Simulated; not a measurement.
**C₆H₁₆Cl₂HfN₂: one molecule under many settings**

How do the results and run time of C₆H₁₆Cl₂HfN₂ respond when the settings are drawn wide?

Method: the settings change from run to run; program: unnamed code, Gaussian basis.

## 1. The geometry

The geometry comes from an earlier relaxation with PBE0-D4 in a triple-zeta def2 set; it is a stationary point, not always the lowest conformer. Hf takes a core potential in def2 sets; no spin-orbit term is included.

SMILES `CC[N](C)[Hf]([Cl])([Cl])[N](C)CC`, 27 atoms, charge 0, spin multiplicity 1.

Atoms are counted from 1 here; the program's logs count them from 0.

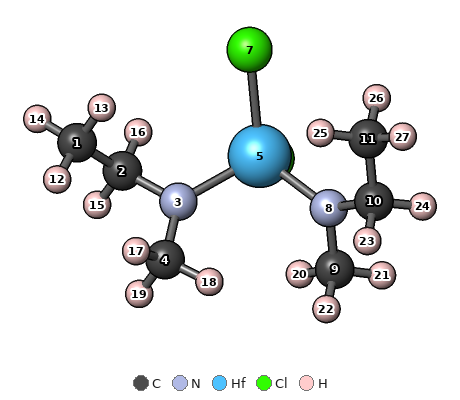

The geometry (carbon dark grey, nitrogen light blue, hafnium blue, chlorine green, hydrogen pink); atoms are numbered from 1 in the order of the file.

## 2. B3LYP/def2-mTZVPP

This run has high accuracy.

File in.yaml:

```yaml
crystal:
  periodic: [false, false, false]
  atoms:
    - {symbol: C, position_ang: [0.256848, 2.193233, 2.872447]}
    - {symbol: C, position_ang: [-0.305741, 2.331603, 1.467838]}
    - {symbol: N, position_ang: [-0.563891, 1.066116, 0.795981]}
    - {symbol: C, position_ang: [-1.647296, 0.301869, 1.360408]}
    - {symbol: Hf, position_ang: [0.632506, 0.763245, -0.785632]}
    - {symbol: Cl, position_ang: [0.171152, 2.493260, -2.354853]}
    - {symbol: Cl, position_ang: [2.873392, 0.878681, -0.016307]}
    - {symbol: N, position_ang: [0.059670, -1.012241, -1.540425]}
    - {symbol: C, position_ang: [-1.271591, -0.904741, -2.110005]}
    - {symbol: C, position_ang: [0.607264, -2.341364, -1.681719]}
    - {symbol: C, position_ang: [1.983123, -2.491258, -1.071825]}
    - {symbol: H, position_ang: [-0.444211, 1.684879, 3.537402]}
    - {symbol: H, position_ang: [1.189926, 1.625674, 2.856026]}
    - {symbol: H, position_ang: [0.460940, 3.178240, 3.298404]}
    - {symbol: H, position_ang: [-1.226868, 2.932710, 1.482841]}
    - {symbol: H, position_ang: [0.407466, 2.914757, 0.863290]}
    - {symbol: H, position_ang: [-1.432409, -0.034356, 2.381931]}
    - {symbol: H, position_ang: [-1.834692, -0.588561, 0.758012]}
    - {symbol: H, position_ang: [-2.574293, 0.891678, 1.393985]}
    - {symbol: H, position_ang: [-1.681501, 0.107705, -1.987132]}
    - {symbol: H, position_ang: [-1.270737, -1.114364, -3.187339]}
    - {symbol: H, position_ang: [-1.973279, -1.596605, -1.624760]}
    - {symbol: H, position_ang: [-0.081054, -3.063497, -1.215972]}
    - {symbol: H, position_ang: [0.646295, -2.607622, -2.749119]}
    - {symbol: H, position_ang: [1.972135, -2.267469, -0.001901]}
    - {symbol: H, position_ang: [2.707787, -1.825755, -1.546541]}
    - {symbol: H, position_ang: [2.339057, -3.515816, -1.195018]}
basis:
  gaussian: {orbitals: def2-mTZVPP}
hamiltonian: {xc: {name: B3LYP}}
accuracy: high
output: {forces: true}
```

On the command line:

```
$ dft run in.yaml --threads 10 --pin off --events-out ev --progress --plain --max-ram 110592MiB --backend cuda --devices 0, --max-vram 75GiB
```

Log, shortened:

```text
Functional definition: B3LYP
  name "B3LYP"
  cite "Stephens, Devlin, Chabalowski & Frisch, J. Phys. Chem. 98, 11623 (1994) doi:10.1021/j100096a001"
  cite "Becke, Phys. Rev. A 38, 3098 (1988) doi:10.1103/PhysRevA.38.3098"
  cite "Lee, Yang & Parr, Phys. Rev. B 37, 785 (1988) doi:10.1103/PhysRevB.37.785"
  cite "Vosko, Wilk & Nusair, Can. J. Phys. 58, 1200 (1980) doi:10.1139/p80-159"
[...]
7378 factors; integrals over basis functions are off by at most 2.6e-6 eV
[...]
mean field -35826.59076828 eV, -1316.6029265987 hartree, gradient 2.2e-8 eV, S^2 0.000000; 0 other end points of the search recorded, 0 dependent functions left out
[...]
reference -35826.59083308 eV, -1316.6029289802 hartree; 56, 56 occupied and 276, 276 virtual orbitals, 7378 factors
Total energy: -35826.59083308 eV, -1316.6029289802 hartree
Atom 0 at     0.256848     2.193233     2.872447 Å, force     0.089694     0.003896     0.246101 eV/Å
Atom 1 at    -0.305741     2.331603     1.467838 Å, force    -0.015584     0.357116    -0.071990 eV/Å
Atom 2 at    -0.563891     1.066116     0.795981 Å, force    -0.015925    -0.022259    -0.003799 eV/Å
Atom 3 at    -1.647296     0.301869     1.360408 Å, force    -0.267829    -0.211382     0.117203 eV/Å
Atom 4 at     0.632506     0.763245    -0.785632 Å, force     0.026916    -0.096820    -0.005707 eV/Å
Atom 5 at     0.171152     2.493260    -2.354853 Å, force    -0.077899     0.367645    -0.333990 eV/Å
[...]
Atom 11 at    -0.444211     1.684879     3.537402 Å, force     0.010632     0.004365     0.019094 eV/Å
Atom 12 at     1.189926     1.625674     2.856026 Å, force     0.002773     0.001879     0.018719 eV/Å
Atom 13 at     0.460940     3.178240     3.298404 Å, force     0.007801     0.014001     0.017070 eV/Å
Atom 14 at    -1.226868     2.932710     1.482841 Å, force     0.003360     0.006211     0.006390 eV/Å
Atom 15 at     0.407466     2.914757     0.863290 Å, force    -0.035132    -0.009835     0.039449 eV/Å
Atom 16 at    -1.432409    -0.034356     2.381931 Å, force    -0.017801    -0.012600     0.001688 eV/Å
Atom 17 at    -1.834692    -0.588561     0.758012 Å, force    -0.010859     0.005873     0.020099 eV/Å
Atom 18 at    -2.574293     0.891678     1.393985 Å, force    -0.015429    -0.009015     0.008369 eV/Å
Atom 19 at    -1.681501     0.107705    -1.987132 Å, force     0.000171    -0.057706    -0.017198 eV/Å
Atom 20 at    -1.270737    -1.114364    -3.187339 Å, force    -0.010995    -0.004442    -0.007742 eV/Å
Atom 21 at    -1.973279    -1.596605    -1.624760 Å, force    -0.009220    -0.000122    -0.009892 eV/Å
Atom 22 at    -0.081054    -3.063497    -1.215972 Å, force     0.017724    -0.011812    -0.005324 eV/Å
Atom 23 at     0.646295    -2.607622    -2.749119 Å, force     0.009130    -0.012406     0.007578 eV/Å
Atom 24 at     1.972135    -2.267469    -0.001901 Å, force     0.012325    -0.013899    -0.000177 eV/Å
Atom 25 at     2.707787    -1.825755    -1.546541 Å, force     0.009108    -0.015255     0.003281 eV/Å
Atom 26 at     2.339057    -3.515816    -1.195018 Å, force     0.014321    -0.017527     0.001751 eV/Å
Dipole moment:    -0.530916    -0.580506     0.269473 e Å
```

Wall time 6 s (1 × H100 with 10 threads of AMD EPYC 7R13, shared host); peak host memory 1.8 GiB.

Largest force 0.503 eV/Å, dipole 3.99 D.

## 3. r2SCAN50/def2-TZVPP

This run has unrestricted orbitals, a point charge of -1.00 e beside it, relativity set to scalar, high accuracy.

in.yaml: that of step 2 with these lines changed.

```diff
@@ -31,5 +31,5 @@
 basis:
-  gaussian: {orbitals: def2-mTZVPP}
-hamiltonian: {xc: {name: B3LYP}}
+  gaussian: {orbitals: def2-TZVPP, point_charges: [{charge: -1.00, position_ang: [5.571, -0.966, 0.119]}]}
+magnetization: {spin_polarized: true, initial_magnetization: 0}
+hamiltonian: {xc: {name: r2SCAN50}, pseudopotentials: {relativity: scalar}}
 accuracy: high
-output: {forces: true}
```

Launched as before.

Log, shortened:

```text
Functional definition: r2SCAN50
  name "r2SCAN50"
  cite "Bursch, Neugebauer, Ehlert & Grimme, J. Chem. Phys. 156, 134105 (2022) doi:10.1063/5.0086040"
  cite "Furness, Kaplan, Ning, Perdew & Sun, J. Phys. Chem. Lett. 11, 8208 (2020) doi:10.1021/acs.jpclett.0c02405"
  cite "Furness, Kaplan, Ning, Perdew & Sun, J. Phys. Chem. Lett. 11, 9248 (2020) doi:10.1021/acs.jpclett.0c03077"
  parent r2scan
[...]
11095 factors; integrals over basis functions are off by at most 8.6e-6 eV
[...]
mean field -35887.33599243 eV, -1318.8352724119 hartree, gradient 1.4e-8 eV, S^2 0.000000; 0 other end points of the search recorded, 0 dependent functions left out
reference -35887.33599494 eV, -1318.8352725041 hartree; 56, 56 occupied and 556, 556 virtual orbitals, 11095 factors
Total energy: -35887.33599494 eV, -1318.8352725041 hartree
Relativity: scalar
```

It took 16 s on 1 × H100 with 10 threads of AMD EPYC 7R13, shared host; peak host memory 3.5 GiB.

⟨S²⟩ 0.000.

## 4. HSE06/def2-mTZVPP

Set apart from the defaults: atoms shaken by 0.08 Å, D3(BJ) with three-body dispersion, high accuracy.

File in.yaml:

```yaml
crystal:
  periodic: [false, false, false]
  atoms:
    - {symbol: C, position_ang: [0.279292, 2.265331, 2.787459]}
    - {symbol: C, position_ang: [-0.209919, 2.305812, 1.515185]}
    - {symbol: N, position_ang: [-0.684253, 1.056565, 0.760459]}
    - {symbol: C, position_ang: [-1.567586, 0.206713, 1.331336]}
    - {symbol: Hf, position_ang: [0.529655, 0.677155, -0.725419]}
    - {symbol: Cl, position_ang: [0.202326, 2.593776, -2.484430]}
    - {symbol: Cl, position_ang: [2.735085, 0.756557, -0.065943]}
    - {symbol: N, position_ang: [0.062986, -1.012735, -1.504169]}
    - {symbol: C, position_ang: [-1.248151, -0.803481, -2.198998]}
    - {symbol: C, position_ang: [0.565680, -2.450667, -1.578397]}
    - {symbol: C, position_ang: [1.970944, -2.498992, -1.118378]}
    - {symbol: H, position_ang: [-0.442258, 1.700578, 3.550712]}
    - {symbol: H, position_ang: [1.016976, 1.546271, 2.909399]}
    - {symbol: H, position_ang: [0.469600, 3.193522, 3.262847]}
    - {symbol: H, position_ang: [-1.145968, 2.999548, 1.498486]}
    - {symbol: H, position_ang: [0.501765, 2.960919, 0.801551]}
    - {symbol: H, position_ang: [-1.421151, -0.132550, 2.439930]}
    - {symbol: H, position_ang: [-1.823989, -0.589096, 0.618074]}
    - {symbol: H, position_ang: [-2.615384, 0.924266, 1.421069]}
    - {symbol: H, position_ang: [-1.656952, 0.019484, -2.020768]}
    - {symbol: H, position_ang: [-1.161465, -1.139248, -3.228806]}
    - {symbol: H, position_ang: [-1.961705, -1.438948, -1.511854]}
    - {symbol: H, position_ang: [0.046378, -3.129529, -1.303397]}
    - {symbol: H, position_ang: [0.684983, -2.678401, -2.760812]}
    - {symbol: H, position_ang: [1.983509, -2.227108, -0.052681]}
    - {symbol: H, position_ang: [2.628618, -1.864641, -1.351185]}
    - {symbol: H, position_ang: [2.419569, -3.606651, -1.310540]}
basis:
  gaussian: {orbitals: def2-mTZVPP}
hamiltonian: {xc: {name: HSE06}, dispersion: d3bjatm}
accuracy: high
```

Same command.

Log, shortened:

```text
Functional definition: HSE06
  name "HSE06"
  cite "Heyd, Scuseria & Ernzerhof, J. Chem. Phys. 118, 8207 (2003) doi:10.1063/1.1564060"
  cite "Krukau, Vydrov, Izmaylov & Scuseria, J. Chem. Phys. 125, 224106 (2006) doi:10.1063/1.2404663"
  cite "Heyd & Scuseria, J. Chem. Phys. 120, 7274 (2004) doi:10.1063/1.1668634"
  cite "Ernzerhof & Perdew, J. Chem. Phys. 109, 3313 (1998) doi:10.1063/1.476928"
  cite "Perdew, Burke & Ernzerhof, Phys. Rev. Lett. 77, 3865 (1996) doi:10.1103/PhysRevLett.77.3865"
  parent pbe
[...]
  # The whole range is PBE's own exchange, as in plane waves. The composition of these papers is wPBEh.
[...]
7352 factors; integrals over basis functions are off by at most 2.6e-6 eV
187 factors; integrals over basis functions are off by at most 4.3e-9 eV
[...]
mean field -35798.14616161 eV, -1315.5576065841 hartree, gradient 6.4e-8 eV, S^2 0.000000; 0 other end points of the search recorded, 0 dependent functions left out
reference -35798.14616725 eV, -1315.5576067913 hartree; 56, 56 occupied and 276, 276 virtual orbitals, 7352 factors
Total energy: -35798.80544806 eV, -1315.5818349144 hartree
```

Run time: 6 s. Hardware: 1 × H100 with 10 threads of AMD EPYC 7R13, shared host; peak host memory 1.8 GiB.

## 5. CCSD(T)/def2-SVPD

This run has unrestricted orbitals, coordinates scaled by 1.05, density fitting with def2-universal-jkfit, high accuracy.

File in.yaml:

```yaml
crystal:
  periodic: [false, false, false]
  atoms:
    - {symbol: C, position_ang: [0.269691, 2.302894, 3.016069]}
    - {symbol: C, position_ang: [-0.321028, 2.448183, 1.541230]}
    - {symbol: N, position_ang: [-0.592086, 1.119422, 0.835780]}
    - {symbol: C, position_ang: [-1.729660, 0.316963, 1.428429]}
    - {symbol: Hf, position_ang: [0.664131, 0.801407, -0.824913]}
    - {symbol: Cl, position_ang: [0.179710, 2.617923, -2.472596]}
    - {symbol: Cl, position_ang: [3.017062, 0.922615, -0.017122]}
    - {symbol: N, position_ang: [0.062654, -1.062853, -1.617446]}
    - {symbol: C, position_ang: [-1.335171, -0.949978, -2.215505]}
    - {symbol: C, position_ang: [0.637627, -2.458432, -1.765805]}
    - {symbol: C, position_ang: [2.082280, -2.615821, -1.125417]}
    - {symbol: H, position_ang: [-0.466422, 1.769123, 3.714272]}
    - {symbol: H, position_ang: [1.249422, 1.706958, 2.998827]}
    - {symbol: H, position_ang: [0.483987, 3.337152, 3.463324]}
    - {symbol: H, position_ang: [-1.288211, 3.079345, 1.556983]}
    - {symbol: H, position_ang: [0.427840, 3.060495, 0.906455]}
    - {symbol: H, position_ang: [-1.504029, -0.036074, 2.501028]}
    - {symbol: H, position_ang: [-1.926426, -0.617989, 0.795913]}
    - {symbol: H, position_ang: [-2.703007, 0.936262, 1.463684]}
    - {symbol: H, position_ang: [-1.765576, 0.113091, -2.086489]}
    - {symbol: H, position_ang: [-1.334273, -1.170082, -3.346705]}
    - {symbol: H, position_ang: [-2.071943, -1.676436, -1.705998]}
    - {symbol: H, position_ang: [-0.085106, -3.216672, -1.276770]}
    - {symbol: H, position_ang: [0.678609, -2.738003, -2.886574]}
    - {symbol: H, position_ang: [2.070742, -2.380843, -0.001996]}
    - {symbol: H, position_ang: [2.843176, -1.917042, -1.623868]}
    - {symbol: H, position_ang: [2.456010, -3.691607, -1.254769]}
basis:
  gaussian: {orbitals: def2-SVPD, fitting: {mean_field: def2-universal-jkfit}}
magnetization: {spin_polarized: true, initial_magnetization: 0}
hamiltonian: {xc: {name: HF}}
correlation: {method: ccsd_t}
accuracy: high
```

Launched as before.

Log, shortened:

```text
Functional definition: HF
  name "HF"
  cite "Fock, Z. Phys. 61, 126 (1930) doi:10.1007/BF01340294"
  parent pbe
[...]
1375 factors; integrals over basis functions are off by at most 2.7e-1 eV
[...]
mean field -35689.22687953 eV, -1311.5548967959 hartree, gradient 2.4e-8 eV, S^2 0.000000; 0 other end points of the search recorded, 0 dependent functions left out
18 core orbitals not correlated: weight in the atoms' cores, before any rotation towards them, 1.000 or more for the frozen orbitals, at most 0.000 for the correlated occupied ones
reference -35689.22687953 eV, -1311.5548967959 hartree; 38, 38 occupied and 321, 321 virtual orbitals, 1375 factors
second order -49.86669424 eV of doubles, -0.00000000 eV of singles
cycle   1  -51.08869766 eV  change    -1.2e0 eV  update   2.0e-1
[...]
cycle  24  -52.84859474 eV  change    2.6e-9 eV  update   2.4e-9
perturbative correction -2.05854245 eV, -0.0756500398 hartree
Total energy: -35744.13401672 eV, -1313.5726968702 hartree
```

Run time: 6 min. Hardware: 1 × H100 with 10 threads of AMD EPYC 7R13, shared host; peak host memory 0.9 GiB.

⟨S²⟩ 0.000, T1 0.016.

## 6. wB97X/def2-SVP

Set apart from the defaults: unrestricted orbitals, coordinates scaled by 1.25.

File in.yaml:

```yaml
crystal:
  periodic: [false, false, false]
  atoms:
    - {symbol: C, position_ang: [0.321060, 2.741541, 3.590558]}
    - {symbol: C, position_ang: [-0.382176, 2.914504, 1.834798]}
    - {symbol: N, position_ang: [-0.704864, 1.332645, 0.994977]}
    - {symbol: C, position_ang: [-2.059120, 0.377336, 1.700510]}
    - {symbol: Hf, position_ang: [0.790633, 0.954056, -0.982040]}
    - {symbol: Cl, position_ang: [0.213940, 3.116574, -2.943567]}
    - {symbol: Cl, position_ang: [3.591740, 1.098352, -0.020384]}
    - {symbol: N, position_ang: [0.074588, -1.265301, -1.925531]}
    - {symbol: C, position_ang: [-1.589489, -1.130926, -2.637506]}
    - {symbol: C, position_ang: [0.759080, -2.926704, -2.102149]}
    - {symbol: C, position_ang: [2.478904, -3.114073, -1.339782]}
    - {symbol: H, position_ang: [-0.555264, 2.106099, 4.421752]}
    - {symbol: H, position_ang: [1.487407, 2.032093, 3.570032]}
    - {symbol: H, position_ang: [0.576175, 3.972801, 4.123005]}
    - {symbol: H, position_ang: [-1.533585, 3.665887, 1.853552]}
    - {symbol: H, position_ang: [0.509333, 3.643446, 1.079113]}
    - {symbol: H, position_ang: [-1.790511, -0.042945, 2.977414]}
    - {symbol: H, position_ang: [-2.293365, -0.735702, 0.947515]}
    - {symbol: H, position_ang: [-3.217866, 1.114598, 1.742481]}
    - {symbol: H, position_ang: [-2.101876, 0.134632, -2.483915]}
    - {symbol: H, position_ang: [-1.588421, -1.392955, -3.984173]}
    - {symbol: H, position_ang: [-2.466599, -1.995757, -2.030950]}
    - {symbol: H, position_ang: [-0.101317, -3.829372, -1.519965]}
    - {symbol: H, position_ang: [0.807868, -3.259528, -3.436398]}
    - {symbol: H, position_ang: [2.465168, -2.834337, -0.002376]}
    - {symbol: H, position_ang: [3.384733, -2.282193, -1.933176]}
    - {symbol: H, position_ang: [2.923822, -4.394771, -1.493772]}
basis:
  gaussian: {orbitals: def2-SVP}
magnetization: {spin_polarized: true, initial_magnetization: 0}
hamiltonian: {xc: {name: wB97X}}
output: {forces: true}
```

On the command line:

```
$ dft run in.yaml --threads 10 --pin off --events-out ev --progress --plain --max-ram 110592MiB --backend cpu
```

Log, shortened:

```text
Functional definition: wB97X
  name "wB97X"
  cite "Chai & Head-Gordon, J. Chem. Phys. 128, 084106 (2008) doi:10.1063/1.2834918"
  cite "Becke, J. Chem. Phys. 107, 8554 (1997) doi:10.1063/1.475007"
[...]
  # The coefficients of nought are those of the uniform gas.
[...]
      + exact_x_lr(omega)
[...]
      + integral(e_c_pw_opposite_spin*poly(b97_u_opposite, 1, cos1, cos2, cos3, cos4))
2669 factors; integrals over basis functions are off by at most 1.1e-3 eV
710 factors; integrals over basis functions are off by at most 1.2e-5 eV
[...]
mean field -35778.07380864 eV, -1314.8199612180 hartree, gradient 2.1e-5 eV, S^2 0.000000; 2 other end points of the search recorded, 0 dependent functions left out
[...]
reference -35778.07373287 eV, -1314.8199584337 hartree; 56, 56 occupied and 204, 204 virtual orbitals, 2669 factors
Total energy: -35778.07373287 eV, -1314.8199584337 hartree
[...]
Atom 17 at    -2.293365    -0.735702     0.947515 Å, force     1.045880     3.913454     2.363764 eV/Å
Atom 18 at    -3.217866     1.114598     1.742481 Å, force     4.071137    -2.316740    -0.250184 eV/Å
Atom 19 at    -2.101876     0.134632    -2.483915 Å, force     1.971367    -4.123614    -0.363538 eV/Å
Atom 20 at    -1.588421    -1.392955    -3.984173 Å, force     0.202524     0.852322     4.608152 eV/Å
Atom 21 at    -2.466599    -1.995757    -2.030950 Å, force     3.133155     2.867913    -1.940301 eV/Å
Atom 22 at    -0.101317    -3.829372    -1.519965 Å, force     2.874449     3.227026    -1.800035 eV/Å
Atom 23 at     0.807868    -3.259528    -3.436398 Å, force    -0.101348     1.364214     4.481619 eV/Å
Atom 24 at     2.465168    -2.834337    -0.002376 Å, force    -0.113741    -0.912904    -4.578200 eV/Å
Atom 25 at     3.384733    -2.282193    -1.933176 Å, force    -3.216439    -2.773939     1.941758 eV/Å
Atom 26 at     2.923822    -4.394771    -1.493772 Å, force    -1.712888     4.331444     0.422062 eV/Å
Dipole moment:    -0.763389    -0.888889     0.421262 e Å
```

It took 23 s on 10 threads of AMD EPYC 7R13, shared host; peak memory 2.5 GiB.

Largest force 4.695 eV/Å, dipole 5.98 D, ⟨S²⟩ 0.000.

## 7. PBE0-DH/x2c-TZVPPall

Options: atoms shaken by 0.03 Å.

File in.yaml:

```yaml
crystal:
  periodic: [false, false, false]
  atoms:
    - {symbol: C, position_ang: [0.260454, 2.174771, 2.828125]}
    - {symbol: C, position_ang: [-0.335156, 2.310965, 1.489381]}
    - {symbol: N, position_ang: [-0.555535, 1.031374, 0.818334]}
    - {symbol: C, position_ang: [-1.652981, 0.310484, 1.340529]}
    - {symbol: Hf, position_ang: [0.642340, 0.754423, -0.802160]}
    - {symbol: Cl, position_ang: [0.147369, 2.487257, -2.378333]}
    - {symbol: Cl, position_ang: [2.872366, 0.830661, -0.007204]}
    - {symbol: N, position_ang: [0.068823, -1.056115, -1.599348]}
    - {symbol: C, position_ang: [-1.287962, -0.878966, -2.163795]}
    - {symbol: C, position_ang: [0.629581, -2.381905, -1.678911]}
    - {symbol: C, position_ang: [1.946598, -2.445220, -1.107642]}
    - {symbol: H, position_ang: [-0.456743, 1.727325, 3.472507]}
    - {symbol: H, position_ang: [1.217838, 1.602148, 2.862551]}
    - {symbol: H, position_ang: [0.466456, 3.163009, 3.247516]}
    - {symbol: H, position_ang: [-1.254840, 2.931359, 1.472248]}
    - {symbol: H, position_ang: [0.347574, 2.916252, 0.898644]}
    - {symbol: H, position_ang: [-1.420445, -0.084655, 2.346707]}
    - {symbol: H, position_ang: [-1.847197, -0.583719, 0.808957]}
    - {symbol: H, position_ang: [-2.546738, 0.894648, 1.413747]}
    - {symbol: H, position_ang: [-1.634464, 0.042120, -2.005522]}
    - {symbol: H, position_ang: [-1.280338, -1.167393, -3.189607]}
    - {symbol: H, position_ang: [-1.972790, -1.567620, -1.604206]}
    - {symbol: H, position_ang: [-0.073739, -3.092969, -1.242635]}
    - {symbol: H, position_ang: [0.660227, -2.592494, -2.777995]}
    - {symbol: H, position_ang: [1.920960, -2.256945, -0.011988]}
    - {symbol: H, position_ang: [2.702527, -1.807703, -1.554990]}
    - {symbol: H, position_ang: [2.318907, -3.511032, -1.124555]}
basis:
  gaussian: {orbitals: x2c-TZVPPall}
hamiltonian: {xc: {name: PBE0-DH}}
output: {forces: true}
```

On the command line:

```
$ dft run in.yaml --threads 10 --pin off --events-out ev --progress --plain --max-ram 110592MiB --backend cuda --devices 0, --max-vram 75GiB
```

Log, shortened:

```text
Functional definition: PBE0-DH
  name "PBE0-DH"
  cite "Brémond & Adamo, J. Chem. Phys. 135, 024106 (2011) doi:10.1063/1.3604569"
  cite "Perdew, Burke & Ernzerhof, Phys. Rev. Lett. 77, 3865 (1996) doi:10.1103/PhysRevLett.77.3865"
[...]
4040 factors; integrals over basis functions are off by at most 1.2e-3 eV
[...]
mean field -444902.13837476 eV, -16349.8520197717 hartree, gradient 3.0e-6 eV, S^2 0.000000; 0 other end points of the search recorded, 0 dependent functions left out
41 core orbitals not correlated: weight in the atoms' cores, before any rotation towards them, 1.000 or more for the frozen orbitals, at most 0.000 for the correlated occupied ones
reference -444902.13841526 eV, -16349.8520212602 hartree; 45, 45 occupied and 567, 567 virtual orbitals, 4040 factors
second order -79.11260258 eV of doubles, -0.00000000 eV of singles
[...]
Atom 17 at    -1.847197    -0.583719     0.808957 Å, force    -0.261061    -0.711180    -0.985970 eV/Å
Atom 18 at    -2.546738     0.894648     1.413747 Å, force    -0.648646     0.454069    -0.035955 eV/Å
Atom 19 at    -1.634464     0.042120    -2.005522 Å, force    -1.352374     3.928958     0.291586 eV/Å
Atom 20 at    -1.280338    -1.167393    -3.189607 Å, force    -0.234216     0.078574    -0.921285 eV/Å
Atom 21 at    -1.972790    -1.567620    -1.604206 Å, force     0.298228     0.445105    -0.579926 eV/Å
Atom 22 at    -0.073739    -3.092969    -1.242635 Å, force     0.091129    -0.163763     0.139812 eV/Å
Atom 23 at     0.660227    -2.592494    -2.777995 Å, force     0.083238    -0.378991     0.673176 eV/Å
Atom 24 at     1.920960    -2.256945    -0.011988 Å, force     0.010760     0.279835    -0.658326 eV/Å
Atom 25 at     2.702527    -1.807703    -1.554990 Å, force    -0.148202     0.051021    -0.118902 eV/Å
Atom 26 at     2.318907    -3.511032    -1.124555 Å, force    -0.228469     1.111598    -0.325419 eV/Å
Dipole moment:    -0.474289    -0.513280     0.258006 e Å
```

It took 13 s on 1 × H100 with 10 threads of AMD EPYC 7R13, shared host; peak host memory 7.4 GiB.

Largest force 5.641 eV/Å, dipole 3.58 D.

(Continued in part 2 of 2.)
